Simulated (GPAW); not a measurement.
# AlAs: convergence and level of theory in optics, part 2 of 2

Aim: to see which settings the spectrum of AlAs depends on, and what each costs.

GPAW 26.7.0; DFT, LDA, plane-wave PAW (GPAW data sets), scalar-relativistic, RPA, optical limit.

So far, electronic dielectric constant ε∞, mean over x, y and z (by symmetry where fewer were run): step 4 (dielectric function, RPA) 8.96.

## (7) Another setting tried (continued)

The Im ε has structure finer than the step of the table below, so its rows give means over 1 eV, whole bins alone (the curve runs from 0 to 19.9 eV). Peaks (eV: height): sound run 2.9: 9.14, 4.2: 29.7, 4.8: 17.5; this run 4.1: 37.3, 4.7: 20.6.

The runs together. The Im ε by photon energy; means over each step:

```
photon energy (eV)  sound run  this run
                 1      0.125     0.148
                 2      0.940      1.07
                 3       6.60      7.96
                 4       17.2      21.7
                 5       13.0      15.0
                 6       6.91      7.66
                 7       4.45      4.45
                 8       2.74      2.65
                 9       2.02      1.77
                10       1.42      1.13
                11      0.926     0.701
                12      0.585     0.463
                13      0.426     0.376
                14      0.348     0.317
                15      0.305     0.300
                16      0.301     0.228
                17      0.226     0.180
                18      0.220     0.191
                19      0.196     0.131
```

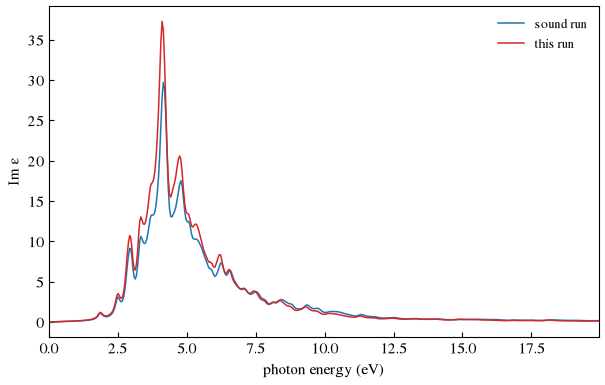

Im ε, plotted against photon energy.

## (8) Scissors of 2 eV

A scissors shift moves all empty bands up rigidly, as a cheap stand-in for the quasiparticle correction.

df.py reads:

```python
from gpaw.response.df import DielectricFunction

df = DielectricFunction('full.gpw', frequencies={'type': 'nonlinear', 'domega0': 0.03, 'omega2': 8},
                        ecut=80,
                        eta=0.1,
                        nbands=28,
                        eshift=2,
                        txt='df.txt')
for direction in ['x']:
    df.get_dielectric_function(xc='RPA', direction=direction, filename=f'df_{direction}.csv')
```

Command:

```bash
OMP_NUM_THREADS=1 python df.py
```

Numbers of over 12 decimals in the logs are rounded to 6 here.

Log:

```text
Using integrator: PointIntegrator
NonLinearFrequencyDescriptor(from 0.000 to 47.973 eV, 460 points)
Nonperiodic BCs:  [False False False]
Using integrator: PointIntegrator
NonLinearFrequencyDescriptor(from 0.000 to 47.973 eV, 460 points)
Nonperiodic BCs:  [False False False]

Calculating chi0 body with:
    Ground state adapter containing:
    Number of spins: 1
    Number of kpoints: 1728
    Number of irreducible kpoints: 72
    Number of completely occupied states: 4
    Number of partially occupied states: 4

    Linear response parametrization:
    q_c: [0.0, 0.0, 0.0]
[...]
Calculating chi0 optical extensions with:
    Ground state adapter containing:
    Number of spins: 1
    Number of kpoints: 1728
    Number of irreducible kpoints: 72
    Number of completely occupied states: 4
    Number of partially occupied states: 4

    Linear response parametrization:
    Number of frequency points: 460
    Planewave cutoff: 80.0
    Number of bands: 28
    Number of planewaves: 65
    Broadening (eta): 0.1
Integrating chi0 head and wings.

Symmetries of q_c:
    Direct symmetries (Uq -> q): 24
    Indirect symmetries (TUq -> q): 24
In total 48 allowed symmetries.

72 groups of equivalent kpoints. 95.833333% reduction.

Integral kind: spectral function wings
```

Wall time 6.4 s (1 thread of Arm Neoverse V2, shared host); peak memory 0.28 GiB.

Read-outs, printed or worked out from the files:

| Property | Result |
| --- | --- |
| electronic dielectric constant ε∞, mean over x, y and z (by symmetry where fewer were run) | 6.578 |
| main peak of Im epsilon, first axis | 6.165 eV |

The Im ε has structure finer than the step of the table below, so its rows give means over 1 eV, whole bins alone (the curve runs from 0 to 19.9 eV). Peaks (eV: height): base run 2.9: 9.14, 4.2: 29.7, 4.8: 17.5; scissors of 2 eV 4.9: 9.10, 6.2: 29.7, 6.8: 17.4.

The runs together. Im ε against photon energy; means over each step:

```
photon energy (eV)  base run  scissors of 2 eV
                 1     0.125            0.0289
                 2     0.940            0.0706
                 3      6.60             0.167
                 4      17.2             0.974
                 5      13.0              6.66
                 6      6.91              17.4
                 7      4.45              13.2
                 8      2.74              7.06
                 9      2.02              4.58
                10      1.42              2.83
                11     0.926              2.10
                12     0.585              1.48
                13     0.426             0.972
                14     0.348             0.616
                15     0.305             0.448
                16     0.301             0.368
                17     0.226             0.323
                18     0.220             0.320
                19     0.196             0.240
```

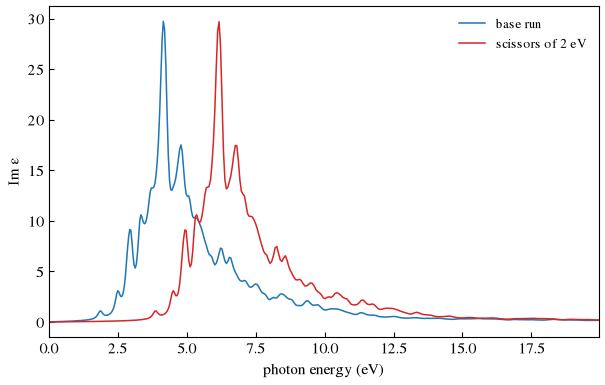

Im ε against photon energy.

ε∞ goes from 8.96 to 6.58 and the main peak goes from 4.16 to 6.17 eV, at about the same cost with the bands' step included (this step alone took 6.4 s, against 5.9 s).

## (9) The ladder

Missteps, static runs and runs along another axis are left out of this table.

Times include the step that made the bands; memory is that of the last step alone.

Times are for 1 thread of Arm Neoverse V2, shared host. The series side by side:

```
no.                                    run  electronic dielectric constant ε∞, mean over x, y and z (by symmetry where fewer were run)  time  memory (GiB)
  1               dielectric function, RPA                                                                                       8.958  55 s          0.28
  2                            ALDA kernel                                                                                       9.550  56 s           0.7
  3  broadening, 0.02 eV (k not converged)                                                                                       8.963  55 s          0.28
  4                       scissors of 2 eV                                                                                       6.578  55 s          0.28
```

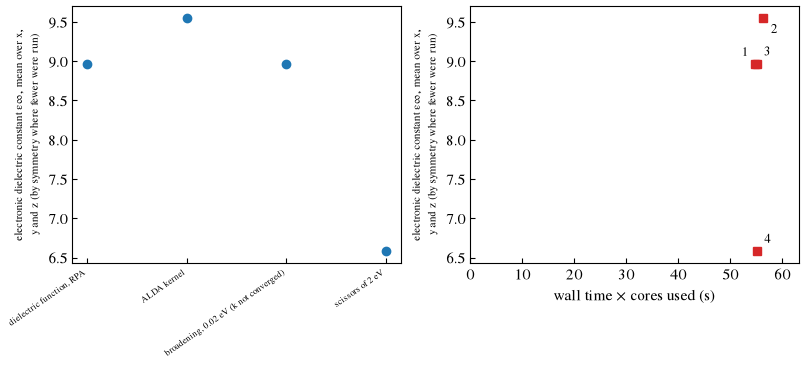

The series as plots; the last panel sets the first result against cost, with the runs numbered as in the table.

## (10) What came out

```
electronic dielectric constant ε∞, mean over x, y and z (by symmetry where fewer were run) (RPA) : 8.96
main peak of Im epsilon, first axis                                                              : 4.16 eV
centre of weight of the strongest loss peak in the window, first axis                            : 15.6 eV
```

In words: ε∞, missteps apart, moves most in “scissors of 2 eV” (-27 %) and “ALDA kernel” (+7 %). It changes by under 1 % in “broadening, 0.02 eV”. On the mesh the gap is 1.34 eV and the least direct gap 1.87 eV, so on this mesh the band edges lie at different points. Across the runs of step 9 the electronic dielectric constant ε∞, mean over x, y and z (by symmetry where fewer were run) runs from 6.58 (scissors of 2 eV) to 9.55 (ALDA kernel). In the base spectrum excitons and phonon-assisted transitions are missing; LDA gaps are as a rule too small, which pulls the onset down and ε∞ up. The sum runs over mesh points, so small or evenly spaced maxima can still be ripples of the mesh.

[Machine, clock and banner lines and Python warnings are left out of the logs.]

[Logs are printed without paths, hosts, clocks, repeated set-up lines and the standing remarks that a program may print on its own settings, such as how far it seeks lower states.]

[Hosts, paths, dates, database ids (printed as entryN), source tags and the programs' standing remarks are cut or masked in the printed files.]
